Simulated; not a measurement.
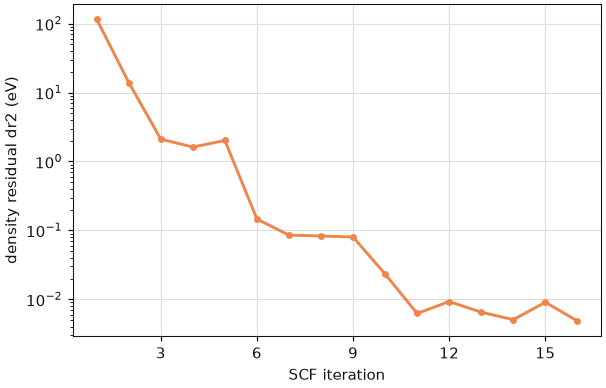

The plot shows the SCF iterations of a calculation: density residual dr2.

Ti3Ag (4 atoms in the cell), run with an electronic-structure code.

```
crystal:
  lattice:
    - [4.04225541, 0.0, 0.0]
    - [0.0, 4.04225541, 0.0]
    - [0.0, 0.0, 3.8134485]
  atoms:
    - { symbol: Ti, position: [0.0, 0.5, 0.5] }
    - { symbol: Ti, position: [0.5, 0.0, 0.5] }
    - { symbol: Ti, position: [0.5, 0.5, 0.0] }
    - { symbol: Ag, position: [0.0, 0.0, 0.0] }
basis:
  ecutwfc: 420
kpoints:
  mp_grid: { grid: [10, 10, 10] }
hamiltonian:
  xc: lda
  hubbard: { sites: [{ species: Ti, l: d, u_eff: 8.0 }], double_counting: amf }
scf:
  occupations: { method: gaussian, width: 0.1 }
output:
  forces: true
  eigenvalues: true
  stress: true
```

Run as:
```bash
dft run input.yaml --threads 1 --pin off --max-ram 1331MiB --backend cpu --events-out ev --progress --plain --runs-dir out
```

Was self-consistency reached?

It was still iterating, at step 16, when the time limit ended it. The residual comes down slowly and unevenly, and has reached only 5 × 10⁻³ when the run stops.

Timing: the run behind this (4 atoms in its input) was stopped at its time limit after 25 s of wall time on one thread (processor not recorded). The program was a development build.
